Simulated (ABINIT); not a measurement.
# The band structure of CaC₂

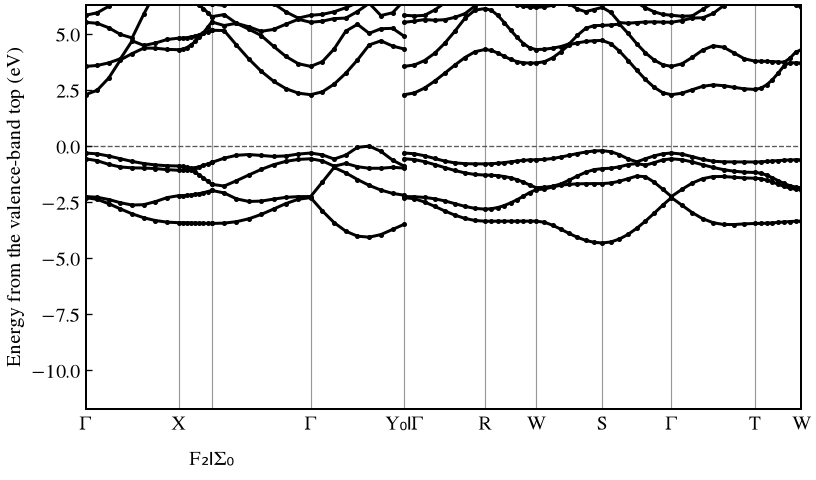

CaC₂, orthorhombic, space group Immm (No. 71), a = 3.790 Å, b = 4.887 Å and c = 5.360 Å. The bands below were computed with PBEsol in ABINIT (a plane-wave cutoff of 1007 eV). Dots are the computed points. Zero is the top of the valence band.

Along this path the valence-band top lies between Y₀ and Γ (about 38 % of the way from Y₀) and the conduction-band bottom at Γ. That makes an indirect gap of 2.29 eV. Vertical transitions start at 2.60 eV, at Γ. The uppermost set of filled bands, four in number, spans 4.3 eV on these lines. PBEsol as a rule gives too small a gap, so the measured one is probably larger. Whether CaC₂ takes this structure at room conditions isn't tested here.

Wall times in the study that this comes from, which may hold more runs than are used here (ABINIT, PBEsol, CaC2, 3 atoms, cutoff 37 Ha), all on 4 MPI ranks of AMD EPYC 7571, shared host:

| run | k-mesh | wall time |
| --- | --- | --- |
| SCF | 6×6×6 | 66 s |
| bands | – | 80 s |

Each time is that of one step. Some steps read the files of earlier runs, which need not all be listed here.
